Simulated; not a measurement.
# Lu2CF2 (model structure) sheet: optical absorption, part 2 of 2

A sheet has no bulk dielectric constant, so the results for Lu2CF2 (model structure) are given per area. The structure is a model built here, which may or may not match a known phase.

DFT, PBE, plane-wave PAW, default files, scalar-relativistic, independent-particle optical response without local fields.

So far: The structure; Relaxation.

## (3) Ground state and bands

First the ground state: is it a metal or has it a gap?

This step: DFT, PBE, plane-wave PAW, default files, scalar-relativistic, ground state.

The cell differs from the one that the last finished run ended in (c 34.341 → 20.030 Å).

input.yaml

```yaml
crystal:
  lattice:
    - [3.4793540077, 3.2e-09, 0.0]
    - [1.7396770011, 3.013208961, 0.0]
    - [0.0, 0.0, 20.03]
  atoms:
    - { symbol: Lu, position: [0.6666666667, 0.6666666667, 0.5659825011] }
    - { symbol: Lu, position: [0.3333333333, 0.3333333333, 0.4340174989] }
    - { symbol: F, position: [0.6666666667, 0.6666666667, 0.3745112026] }
    - { symbol: F, position: [0.3333333333, 0.3333333333, 0.6254887974] }
    - { symbol: C, position: [0.0, 0.0, 0.5] }
kpoints:
  mp_grid: { grid: [9, 9, 1] }
  band_path:
    path:
      - [0.0, 0.0, 0.0]
      - [0.0, -0.5, 0.0]
      - [0.33333333, -0.33333333, 0.0]
      - [0.0, 0.0, 0.0]
    npoints: 20
scf:
  occupations: { method: fermi_dirac, width: 0.05 }
  n_extra_bands: 9
hamiltonian:
  xc: pbe
  pseudopotentials: { kind: paw }
output:
  forces: true
  stress: true
  populations: true
  write_bands: true
```

Command:

```bash
$ dft run input.yaml --threads 4 --pin off --max-ram 8192MiB --backend cpu --events-out ev --progress --plain --runs-dir out
```

Numbers of over 12 decimals in the logs are rounded to 6 here.

Output:

```text
Lu: projections on atomic orbitals take those of the free atom [Kr 4d10] 4f14 5s2 5p6 5d1 6s2, of charge +0.00 (hamiltonian.pseudopotentials.projection_atoms); the dataset's partial waves leave at most 5.1e-5 of an orbital's norm unspanned inside its sphere
[...]
Crystal: 5 atoms, lattice volume = 209.995 Å³
Basis set: ecut = 420 eV, 4069 PW (Γ), exchange–correlation on 48×48×270 points (8 copies of the dense FFT grid, shifted against one another)
Bands: 43, of which v1, the nominal top of the filled ones, is band 34 counted from 1 (33 counted from 0)
Symmetry: 12 space group operations
[...]
k-points: 12 of 81
[...]
SCF iter   1: F=—  HF=-31338.767662 eV  |F-HF|=—  |Δ(HF+E_count)|=         —  Δρ=2.76e-3  dr2=1.09e-2  ethr=1.77e-3  ⟨swp⟩=7.1  Hψ=2584  notcnv=0  defer=3
[...]
SCF iter   9: F=-31338.763035 eV  HF=-31338.763035 eV  |F-HF|=2.60e-9  |Δ(HF+E_count)|=   3.84e-8  Δρ=1.40e-6  dr2=3.93e-9  ethr=1.61e-11  ⟨swp⟩=8.1  Hψ=2543  notcnv=0
SCF 1 converged in 9 iterations: F = -31338.763035 eV  dr2 = 3.93e-9
[...]
NSCF: frozen V_eff on 61 k-points
SCF converged after 9 iterations
an eigenvalue changed by more than its tolerance at an iteration that met the thresholds in force, so the SCF went on 1 time: the last check found none over its tolerance
Free energy (F): -31338.763035 eV
[...]
Internal energy: -31338.763034 eV  (E = F + TS)
E sigma→0 (E₀):  -31338.763035 eV
Entropy (-TS):   -0.000001 eV (-0.000 meV/atom)
Fermi energy:    2.131646 eV
[...]
--- Forces (eV/Å), atoms counted from 1 ---
  atom   1  Lu    -0.00000000    -0.00000000    -0.00147195
  atom   2  Lu     0.00000000     0.00000000     0.00147195
  atom   3  F     -0.00000000    -0.00000000     0.00011322
  atom   4  F      0.00000000     0.00000000    -0.00011322
  atom   5  C      0.00000000     0.00000000    -0.00000000
  max |Σ_I F_I| component: 2.31e-18 eV/Å
--- Stress (GPa, compression-positive) ---
        0.021642       0.000000      -0.000000
        0.000000       0.021642      -0.000000
       -0.000000      -0.000000      -0.004128
  P = ⅓ Tr σ = 0.0131 GPa (0.131 kbar)
--- Band table (eV; the first three rows and the last of 12) ---
  k-point 0: bands = [... 30 lower, -1.9917, -0.2312, 1.5336, 1.5336, 4.2328, 4.5503, 5.0102, 5.0102, ... 5 higher]
  k-point 1: bands = [... 30 lower, -1.9863, -0.0903, 1.0711, 1.4729, 4.3879, 4.5087, 4.8823, 5.2790, ... 5 higher]
  k-point 2: bands = [... 30 lower, -1.9942, 0.1605, 0.3392, 1.3609, 3.7474, 4.8806, 5.2836, 5.7476, ... 5 higher]
  k-point 11: bands = [... 30 lower, -2.1015, -0.1707, -0.1707, 0.7288, 4.8689, 5.8552, 5.8552, 6.7759, ... 5 higher]
--- Löwdin populations: 5 sites ---
  site symbol       q [e]
     0     Lu     24.0942
     1     Lu     24.0942
     2      F      7.4340
     3      F      7.4340
     4      C      4.8239
  spilling = 0.001761 (of n_electrons = 68.000000)
```

Run time: 3.4 s. Hardware: 4 threads of Intel Xeon 6975P-C (Granite Rapids), shared host; peak memory 0.73 GiB.

This step gave:

```
free energy                  : -31338.7630 eV
Fermi energy                 : 2.132 eV
gap by band count            : 1.215 eV
electrons                    : 68
symmetry operations          : 12
gap on the path              : 1.169 eV
least direct gap on the path : 1.446 eV
```

There is a gap, 1.17 eV on the path, so no carriers' term is needed.

The electronic bands at the labelled points (eV, zero at the Fermi level; v1 is the highest filled band, c1 the lowest empty one):

| point | v4 | v3 | v2 | v1 | c1 | c2 | c3 | c4 |
| --- | --- | --- | --- | --- | --- | --- | --- | --- |
| Γ | -4.12 | -2.36 | -0.60 | -0.60 | 2.10 | 2.42 | 2.88 | 2.88 |
| M | -4.21 | -2.74 | -1.41 | -0.88 | 0.57 | 4.15 | 4.72 | 4.93 |
| K | -4.23 | -2.30 | -2.30 | -1.40 | 2.74 | 3.72 | 3.72 | 4.64 |
| Γ | -4.12 | -2.36 | -0.60 | -0.60 | 2.10 | 2.42 | 2.88 | 2.88 |

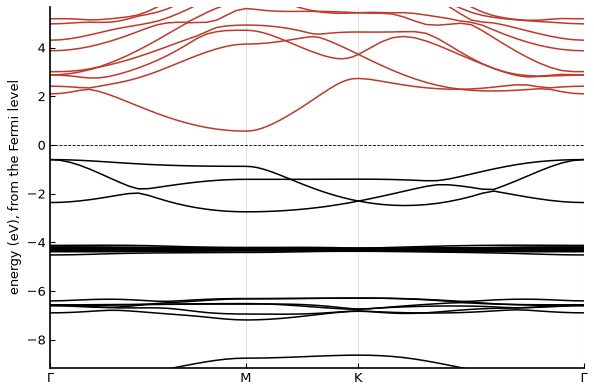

Electronic bands along the path; lines of filled and empty bands in two colours.

## (4) Spectrum

With the density converged, the vertical transitions are summed over the zone.

This step: DFT, PBE, plane-wave PAW, default files, scalar-relativistic, independent-particle optical response without local fields.

input.yaml, the sections that differ from step 3:

```yaml
kpoints:
  mp_grid: { grid: [9, 9, 1] }
scf:
  occupations: { method: fixed }
output:
  optics:
    e_range: [0, 12]
    de: 0.05
    sigma: 0.1
    nscf_kmesh: { grid: [12, 12, 1] }
    bands: { spectra_wanted_up_to: 12 }
# crystal, hamiltonian: as in step 3
```

Output:

```text
[...]
Crystal: 5 atoms, lattice volume = 209.995 Å³
Basis set: ecut = 420 eV, 4069 PW (Γ)
Bands: 41, of which v1, the nominal top of the filled ones, is band 34 counted from 1 (33 counted from 0)
Symmetry: 12 space group operations
[...]
k-points: 12 of 81
[...]
SCF iter   1: F=—  HF=-31338.768645 eV  |F-HF|=—  |Δ(HF+E_count)|=         —  Δρ=2.76e-3  dr2=1.08e-2  ethr=1.77e-3  ⟨swp⟩=5.7  Hψ=2040  notcnv=0  defer=49
[...]
SCF iter  12: F=-31338.763328 eV  HF=-31338.763328 eV  |F-HF|=2.55e-11  |Δ(HF+E_count)|=  3.64e-11  Δρ=2.29e-8  dr2=9.57e-13  ethr=1.00e-12  ⟨swp⟩=13.5  Hψ=2826  notcnv=0
SCF 1 converged in 12 iterations: F = -31338.763328 eV  dr2 = 9.57e-13
[...]
output.optics: what the bands over the 71 summed would add to eps1, eps2 and the energy-loss function is held between a lower and an upper bound (10 Lanczos steps). eps1, eps2 and their loss function (loss_summed_bands) are given on every row as the summed bands alone make them. Along an axis, on a row where the two bounds hold the loss function to about 1 % of the greater of itself and 0.5 % of |1/eps|, its cell (loss_completed) is given, with the completed eps1 and eps2 that it is formed of (a cell that is left empty reads nan in the table and null in the record). The two bounds hold it so along every axis on all 241 rows up to 12.000 eV. [rest of the remark cut]
SCF converged after 12 iterations
Free energy (F): -31338.763328 eV
[...]
Internal energy: -31338.763328 eV  (E = F + TS)
E sigma→0 (E₀):  -31338.763328 eV
Fermi energy:    1.533698 eV
[...]
--- Band table (eV; the first three rows and the last of 12) ---
  k-point 0: bands = [... 30 lower, -1.9917, -0.2311, 1.5337, 1.5337, 4.2334, 4.5511, 5.0102, 5.0102, ... 3 higher]
  k-point 1: bands = [... 30 lower, -1.9862, -0.0902, 1.0711, 1.4729, 4.3881, 4.5092, 4.8829, 5.2791, ... 3 higher]
  k-point 2: bands = [... 30 lower, -1.9941, 0.1606, 0.3393, 1.3610, 3.7474, 4.8810, 5.2844, 5.7475, ... 3 higher]
  k-point 11: bands = [... 30 lower, -2.1014, -0.1707, -0.1707, 0.7289, 4.8690, 5.8553, 5.8553, 6.7759, ... 3 higher]
```

Elapsed: 16 s, on 4 threads; peak memory 1.2 GiB; 59 s of CPU time.

This step gave:

* static polarisability along x: 4.433 Å
* onset (0.5 % absorbance, or the direct gap if higher): 1.446 eV
* strongest absorbance peak: 9.334 eV
* peak absorbance: 19.26 %
* least direct gap on the mesh: 1.446 eV
* bands summed: 71
* spectra valid up to: 16.39 eV
* program's estimate of the k-sum error in Im epsilon: 0.07 %
* electrons in the f-sum: 26.27

The absorbance of the free sheet, E ∥ x or y has structure finer than the step of the table below, so its rows give means over 0.5 eV, whole bins alone (the curve runs from 0 to 12 eV). Peaks (eV: height): 2.90: 6.90, 3.50: 6.74, 6.85: 14.9, 9.35: 19.2.

The absorbance of the free sheet, E ∥ x or y by photon energy; means over each step:

| photon energy (eV) | absorbance of the free sheet, E ∥ x or y (%) |
| --- | --- |
| 1.0 | 0.00117 |
| 1.5 | 4.11 |
| 2.0 | 5.44 |
| 2.5 | 5.00 |
| 3.0 | 5.05 |
| 3.5 | 5.03 |
| 4.0 | 3.35 |
| 4.5 | 3.02 |
| 5.0 | 4.97 |
| 5.5 | 4.90 |
| 6.0 | 6.39 |
| 6.5 | 6.40 |
| 7.0 | 13.0 |
| 7.5 | 11.3 |
| 8.0 | 10.6 |
| 8.5 | 9.21 |
| 9.0 | 14.4 |
| 9.5 | 15.9 |
| 10.0 | 11.8 |
| 10.5 | 11.9 |
| 11.0 | 10.1 |
| 11.5 | 8.05 |

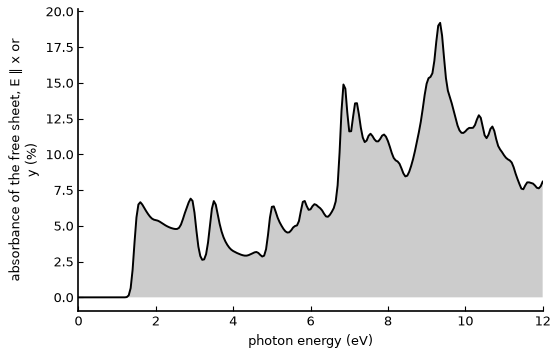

Absorbance of the free sheet, E ∥ x or y, plotted against photon energy.

The Im polarisability per area, E ∥ x or y has structure finer than the step of the table below, so its rows give means over 0.5 eV, whole bins alone (the curve runs from 0 to 12 eV). Peaks (eV: height): 1.55: 7.05, 2.90: 4.02, 3.50: 3.25, 6.85: 4.05, 9.35: 4.05.

The Im polarisability per area, E ∥ x or y by photon energy; means over each step:

| photon energy (eV) | Im polarisability per area, E ∥ x or y (Å) |
| --- | --- |
| 0.5 | 0 |
| 1.0 | 0.00148 |
| 1.5 | 4.35 |
| 2.0 | 4.56 |
| 2.5 | 3.31 |
| 3.0 | 2.85 |
| 3.5 | 2.38 |
| 4.0 | 1.37 |
| 4.5 | 1.09 |
| 5.0 | 1.64 |
| 5.5 | 1.47 |
| 6.0 | 1.79 |
| 6.5 | 1.66 |
| 7.0 | 3.38 |
| 7.5 | 2.68 |
| 8.0 | 2.34 |
| 8.5 | 1.88 |
| 9.0 | 2.95 |
| 9.5 | 3.18 |
| 10.0 | 2.11 |
| 10.5 | 2.04 |
| 11.0 | 1.61 |
| 11.5 | 1.20 |

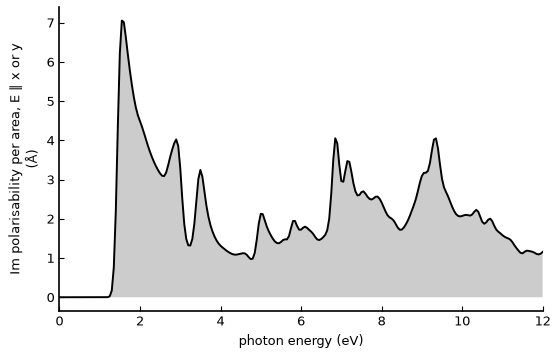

Im polarisability per area, E ∥ x or y against photon energy.

Table of Re polarisability per area, E ∥ x or y by photon energy:

| photon energy (eV) | Re polarisability per area, E ∥ x or y (Å) |
| --- | --- |
| 0.0 | 4.43 |
| 0.5 | 4.63 |
| 1.0 | 5.50 |
| 1.5 | 8.77 |
| 2.0 | 2.32 |
| 2.5 | 1.76 |
| 3.0 | -0.206 |
| 3.5 | 1.24 |
| 4.0 | 0.772 |
| 4.5 | 1.43 |
| 5.0 | 1.97 |
| 5.5 | 1.70 |
| 6.0 | 1.67 |
| 6.5 | 2.11 |
| 7.0 | 1.19 |
| 7.5 | 0.724 |
| 8.0 | 0.259 |
| 8.5 | 0.789 |
| 9.0 | 1.12 |
| 9.5 | -1.03 |
| 10.0 | -0.581 |
| 10.5 | -0.853 |
| 11.0 | -0.956 |
| 11.5 | -0.754 |
| 12.0 | -0.535 |

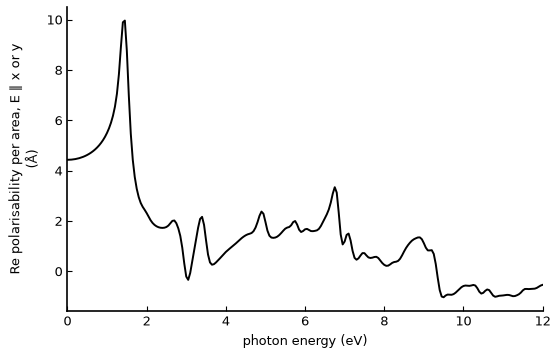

Re polarisability per area, E ∥ x or y against photon energy.

## (5) Static response with local fields

A static field by perturbation theory: the induced potential is included, and the Born charges come with it.

This step: DFT, PBE, plane-wave PAW, default files, scalar-relativistic, static field response by perturbation theory with local fields.

input.yaml, the sections that differ from step 4:

```yaml
crystal:
  lattice:
    - [3.4793540077, 3.2e-09, 0.0]
    - [1.7396770011, 3.013208961, 0.0]
    - [0.0, 0.0, 20.03]
  atoms:
    - { symbol: Lu, position: [0.6666666667, 0.6666666667, 0.5659825011] }
    - { symbol: Lu, position: [0.3333333333, 0.3333333333, 0.4340174989] }
    - { symbol: F, position: [0.6666666667, 0.6666666667, 0.3745112026] }
    - { symbol: F, position: [0.3333333333, 0.3333333333, 0.6254887974] }
    - { symbol: C, position: [0.0, 0.0, 0.5] }
  periodic: [true, true, false]
dielectric: {}
# kpoints, scf, hamiltonian: as in step 4
# output: removed
```

Output:

```text
[...]
Warning: crystal.symmetry: narrowed to the stabiliser of the run's FFT grids — unitary ops 12 → 6. A dielectric: run reduces its k-points by its symmetry operations and, unless it solves one direction alone, fills in the field directions that it does not solve by them, which is exact only for operations that map its FFT grids onto themselves: under any other, a row that it fills in would bear another direction's share of the grids' error, or an atom's Born charges a like atom's. Excluded: 6 operations. The run can therefore solve more perturbations, solve them on more k-points, or both, and cost more. [rest of the remark cut]
[...]
Crystal: 5 atoms, lattice volume = 354.928 Å³
Basis set: ecut = 420 eV, 6935 PW (Γ), exchange–correlation on 48×48×480 points (8 copies of the dense FFT grid, shifted against one another)
Bands: 41, of which v1, the nominal top of the filled ones, is band 34 counted from 1 (33 counted from 0)
Symmetry: 12 space group operations
k-points: 25 of 81 (irreducible under 2 space group operations, time reversal used)
[...]
SCF iter   1: F=—  HF=-31338.763977 eV  |F-HF|=—  |Δ(HF+E_count)|=         —  Δρ=2.12e-3  dr2=1.07e-2  ethr=1.77e-3  ⟨swp⟩=6.3  Hψ=5145  notcnv=0  defer=120
[...]
SCF iter  10: F=-31338.762927 eV  HF=-31338.762927 eV  |F-HF|=1.38e-10  |Δ(HF+E_count)|=   4.78e-9  Δρ=1.79e-7  dr2=7.45e-11  ethr=1.00e-12  ⟨swp⟩=18.4  Hψ=7284  notcnv=0
SCF 1 converged in 10 iterations: F = -31338.762927 eV  dr2 = 7.45e-11
[...]
DFPT response loops at Γ: preconditioner auto → none (the input reference at scf.mixing.eps_inf says where Resta's filter doesn't serve); β = 0.50; Broyden in place of MSR1
── the response to a field inside a basis, on 12×12×1 k-points: an SCF that follows is theirs, and a resumed run solves both again ──
Bands: 35, of which v1, the nominal top of the filled ones, is band 34 counted from 1 (33 counted from 0)
k-points: 42 of 144 (irreducible under 2 space group operations, time reversal used)
[...]
Eigensolver: Dense (42 Hₖ)
SCF iter   1: F=—  HF=-31338.728060 eV  |F-HF|=—  |Δ(HF+E_count)|=         —  Δρ=1.43e-4  dr2=2.22e-5  ethr=1.00e-1
[...]
SCF iter   5: F=-31338.728072 eV  HF=-31338.728072 eV  |F-HF|=3.78e-9  |Δ(HF+E_count)|=   7.89e-8  Δρ=2.43e-6  dr2=1.68e-8  ethr=9.99e-11
SCF 1 converged in 5 iterations: F = -31338.728072 eV  dr2 = 1.68e-8
[...]
SCF converged after 10 iterations
Free energy (F): -31338.762927 eV
[...]
Internal energy: -31338.762927 eV  (E = F + TS)
E sigma→0 (E₀):  -31338.762927 eV
Fermi energy:    -4.443383 eV
[...]
--- Band table (eV; the first three rows and the last of 25) ---
  k-point 0: bands = [... 30 lower, -7.9687, -6.2082, -4.4434, -4.4434, -1.7434 (-1.7434°), -1.4283 (-1.4283°), -0.9668 (-0.9668°), -0.9668 (-0.9668°), ... 3 higher]
  k-point 1: bands = [... 30 lower, -7.9633, -6.0672, -4.9059, -4.5041, -1.5893 (-1.5893°), -1.4675 (-1.4675°), -1.0960 (-1.0960°), -0.6979 (-0.6979°), ... 3 higher]
  k-point 2: bands = [... 30 lower, -7.9711, -5.8164, -5.6378, -4.6160, -2.2296, -1.0962 (-1.0962°), -0.6942 (-0.6942°), -0.2281 (-0.2281°), ... 3 higher]
  k-point 24: bands = [... 30 lower, -8.0459, -6.3830, -5.7016, -5.2624, -1.7326, -0.4302, 0.6100, 0.7898, ... 3 higher]
  ° read free of the cell's end (the report's vacuum.weakly_bound_levels)
--- Dielectric response (ions clamped): 3 representative field directions + reference, inside a basis on a mesh of 144 k-points (Σ response iterations 24) ---
  ε∞ (high-frequency dielectric tensor):
        2.541364     0.000000    -0.000000
        0.000000     2.541364     0.000000
       -0.000000     0.000000     1.152165
  α∞ (the layer's polarisability for a field applied outside it; Å, Gaussian; ε∞ is over the cell's 33.854 Å):
        4.152478     0.000000    -0.000000
        0.000000     4.152478     0.000000
       -0.000000     0.000000     0.409938
  Born effective charges Z* (e; rows j = field, columns β = displacement):
    site 0:
         4.29165    0.00000   -0.00000
         0.00000    4.29165    0.00000
        -0.00000    0.00000    0.62295
    site 1:
         4.29165    0.00000   -0.00000
         0.00000    4.29165    0.00000
        -0.00000    0.00000    0.62295
    site 2:
        -1.77049    0.00000    0.00000
        -0.00000   -1.77049   -0.00000
        -0.00000    0.00000   -0.42405
    site 3:
        -1.77049    0.00000   -0.00000
        -0.00000   -1.77049   -0.00000
        -0.00000    0.00000   -0.42405
    site 4:
        -5.04230   -0.00000    0.00000
        -0.00000   -5.04230   -0.00000
         0.00000   -0.00000   -0.39781
  Z* charge neutrality: 7.357e-3 e pre-enforcement
  solved inside a basis spanned on kpoints, on 12×12×1 k-points, its susceptibility summed on 16×16×1: ε∞ is read to err by 1.0e-2, Z* by 5.0e-2 e (field_mesh: kpoints solves on kpoints); Z* is corrected for what the basis lacks
```

Wall time 65 s (4 threads); peak memory 2.2 GiB.

This step gave:

| Item | Value |
| --- | --- |
| static polarisability along x | 4.152 Å |

Polarisability per area with local fields (Å):

```
4.15 0.00 0.00
0.00 4.15 0.00
0.00 0.00 0.41
```

Diagonal elements. Born, by row:

| atom | Z*xx (e) | Z*yy (e) | Z*zz (e) |
| --- | --- | --- | --- |
| Lu1 | 4.292 | 4.292 | 0.623 |
| Lu2 | 4.292 | 4.292 | 0.623 |
| F3 | -1.77 | -1.77 | -0.424 |
| F4 | -1.77 | -1.77 | -0.424 |
| C5 | -5.042 | -5.042 | -0.398 |

The principal values of the polarisability per area with local fields are 0.41, 4.15 and 4.15 Å.

## (6) Results

```json
{
 "gap on the path": "1.17 eV",
 "least direct gap on the path": "1.45 eV",
 "static polarisability along x": "4.43 Å",
 "onset (0.5 % absorbance, or the direct gap if higher)": "1.45 eV",
 "strongest absorbance peak": "9.33 eV",
 "peak absorbance": "19.3 %",
 "static polarisability along x (static response with local fields)": "4.15 Å"
}
```

What this shows: At this level (PBE, independent particles) the Lu2CF2 sheet has a static in-plane polarisability of 4.43 Å (4.15 Å with local fields) and absorbs 5.0 % of green light at normal incidence. The gap is indirect (1.17 eV), so absorption without phonons can begin only at the direct gap of 1.45 eV. Lines 0.1 eV wide carry a tail of absorption under the direct gap, past the threshold already at 1.34 eV. In the base run the highest peak of the absorbance is 19.3 % of normally incident light, at 9.33 eV (E ∥ x, up to 12 eV). With local fields and the functional's kernel the static response is 4.15 against 4.43 for independent particles (-6 %). In the base spectrum excitons and phonon-assisted transitions are missing, and so are local fields; PBE gaps are as a rule too small, which pulls the onset down and the polarisability up. In the base run ε includes the program's bounded estimate of what the bands above those summed add. Spin-orbit coupling is left out although heavy atoms are present. In the base run the cell is 20.0 Å high, and the in-plane polarisability is (ε − 1) times that height over 4π; a run in another cell uses its own height.

[Logs are printed without paths, hosts, clocks, repeated set-up lines and the standing remarks that a program may print on its own settings, such as how far it seeks lower states.]

[Hosts, paths, dates, database ids (printed as entryN), source tags and the programs' standing remarks are cut or masked in the printed files.]
